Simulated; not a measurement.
# Ga_Mg in MgF₂: formation energy and charge states

Ga on a Mg site (Ga_Mg) in MgF₂ (P4₂/mnm), in a supercell of 72 atoms. The total energies were computed with PBEsol. Formation energies are given with chemical potentials of the pure elements. For Mg that is the Mg-rich limit. Other conditions shift all charge states alike, by an amount that depends on the compounds of Ga too. The solid line is the lowest formation energy, dotted lines continue each charge state, and the slope is the charge.

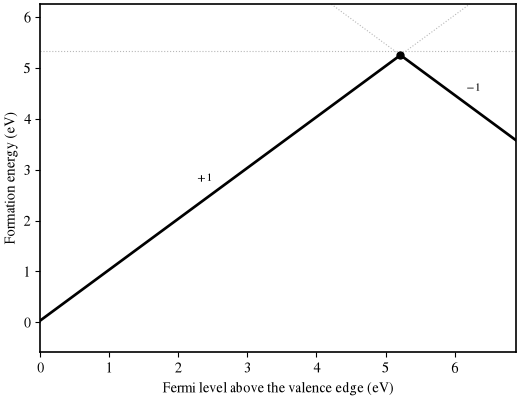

From the valence edge to the conduction edge the lowest charge state goes +1 → −1. The transition level is ε(+1/−1) = 5.22 eV, counted from the valence edge. 0 is never the lowest state: the defect goes from +1 straight to −1, which is called negative-U behaviour.

| charge state | formation energy at the valence edge (eV) | at the conduction edge (eV) |
| --- | --- | --- |
| +1 | 0.04 | 6.92 |
| 0 | 5.33 | 5.33 |
| −1 | 10.47 | 3.58 |

Charge states from +1 to −1 were run. Charged states carry corrections for the periodic images and the potential's zero, of up to 0.45 eV. The gap of 6.89 eV is that of PBEsol, which is as a rule too small; with a hybrid functional levels can move by an eV or more too. Ga is taken from the pure element. If one of its compounds is more stable under these conditions, the defect costs more, by the same amount in every charge state.

Wall times in the study that this comes from, which may hold more runs than are used here, all on 4 threads of Arm Neoverse V1, shared host:

| run | level | formula | atoms | charge | k-mesh | cutoff | runs | wall time |
| --- | --- | --- | --- | --- | --- | --- | --- | --- |
| relaxation of atoms | PBEsol | Mg23GaF48 | 72 | -1 | 1×1×1 | 420 eV | 1 | 82 s |
| relaxation of atoms | PBEsol, spin-polarised | Mg23GaF48 | 72 | 0 | 1×1×1 | 420 eV | 1 | 1.9 min |
| relaxation of atoms | PBEsol | Mg23GaF48 | 72 | +1 | 1×1×1 | 420 eV | 1 | 68 s |
| relaxation of atoms | PBEsol | MgF2 | 18 | 0 | 2×2×1 | 420 eV | 1 | 2.1 s |
| SCF and bands | PBEsol | MgF2 | 6 | 0 | 6×6×9 | 420 eV | 2 | 3 to 3.1 s each |
| SCF, from a saved state | PBEsol | Mg23GaF48 | 72 | -1 | 2×2×2 | 420 eV | 1 | 95 s |
| SCF, from a saved state | PBEsol, spin-polarised | Mg23GaF48 | 72 | 0 | 2×2×2 | 420 eV | 2 | 3.6 to 3.9 min each |
| SCF and fields at the nuclei, from a saved state | PBEsol, spin-polarised | Mg23GaF48 | 72 | 0 | 2×2×2 | 420 eV | 1 | 3.8 min |
| SCF, from a saved state | PBEsol | Mg23GaF48 | 72 | +1 | 2×2×2 | 420 eV | 1 | 83 s |
| SCF | PBEsol | MgF2 | 18 | 0 | 4×4×2 | 420 eV | 1 | 1.6 s |
| place-levels (post-processing) | PBEsol | Mg23GaF48 | 72 | 0 | – | – | 1 | 0.37 s |

Each time is that of one step. Some steps read the files of earlier runs, which need not all be listed here.
